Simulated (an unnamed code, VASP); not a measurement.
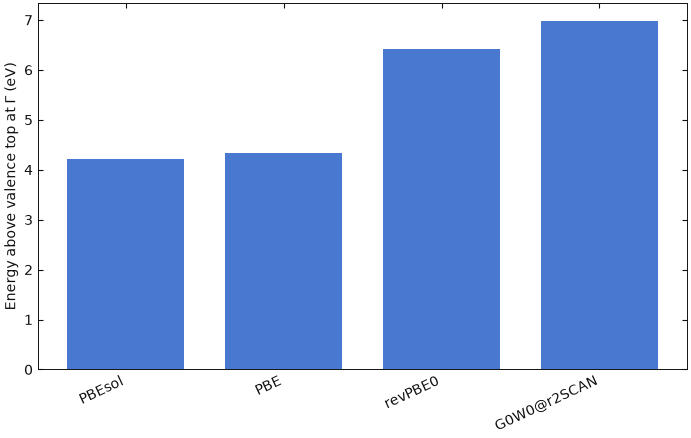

Lowest conduction level at Γ, counted from the valence-band top at Γ, by several methods on one cell of rocksalt CsBr, space group Fm-3m, 2 atoms in the primitive cell; cubic a = 7.322 Å. All runs are without spin-orbit coupling and carry no moments.

| method | program | Γ (eV) |
| --- | --- | --- |
| PBEsol | unnamed-code LAPW | 4.22 |
| PBE | unnamed-code LAPW | 4.34 |
| revPBE0 | unnamed code | 6.42 |
| G0W0@r2SCAN | VASP | 6.98 |

Question: One method is left out: G0W0@PBE. Predict its row. It was run as: PBE, VASP PAW PBE potentials, release 64 (Cs_sv_GW, Br_GW), 3×3×3 k mesh, 450 eV cutoff, Gaussian smearing of 0.01 eV (VASP 6.6.1), G0W0 with cutoff of the response function 100 eV, frequency points 48, empty bands 330 and GW iterations 1.

Answer: It starts from PBE, whose row gives 4.34 eV at Γ in another program. G0W0@PBE gives 6.69 eV at Γ, which is +2.35 eV from PBE at Γ.

Question: How do the methods rank at Γ?

Answer: From low to high: PBEsol 4.22, PBE 4.34, revPBE0 6.42, G0W0@PBE 6.69, G0W0@r2SCAN 6.98 eV.

Settings. PBEsol: all-electron LAPW, 6×6×6 k mesh, Gaussian smearing of 0.02 eV (unnamed code). PBE: all-electron LAPW, 6×6×6 k mesh, Gaussian smearing of 0.05 eV (unnamed code). revPBE0: unnamed-code PAW, 4×4×4 k mesh, 420 eV cutoff, fixed occupations (unnamed code). G0W0@r2SCAN: r2SCAN, VASP PAW PBE potentials, release 64 (Cs_sv_GW, Br_GW), 4×4×4 k mesh, 450 eV cutoff, Gaussian smearing of 0.01 eV (VASP 6.6.1), G0W0 with cutoff of the response function 150 eV, frequency points 48, empty bands 239 and GW iterations 1.

These are five of the 8 methods that were run on this cell. The runs come from different programs and meshes, which adds differences of its own. Spin-orbit coupling is left out, which matters for Cs and Br. The usual form of CsBr is CsCl-type. LDA, GGA and most meta-GGA functionals understate gaps. G0W0@PBE and G0W0@r2SCAN: bands, screening cutoff and mesh are small and nothing is extrapolated, so the quasiparticle values aren't converged. revPBE0: the potentials were made for another functional. G0W0@PBE: the k mesh is coarse, so the values aren't converged. G0W0@r2SCAN: the PAW data sets were made with another functional. The GW runs differ in bands or cutoffs. The GW values are at finite bands, cutoffs and mesh, short of the basis limit.

Wall times: PBE single point in the unnamed code, 3.6 s on one thread; PBEsol single point in the unnamed code, 3.6 s on one thread; revPBE0 band structure in the unnamed code, 2.7 min on 2 threads. They ran on various Arm Neoverse and Intel Xeon processors. The times give a sense of scale, and aren't a controlled comparison. The hosts were shared, so the times are rough. The unnamed code was a development build.
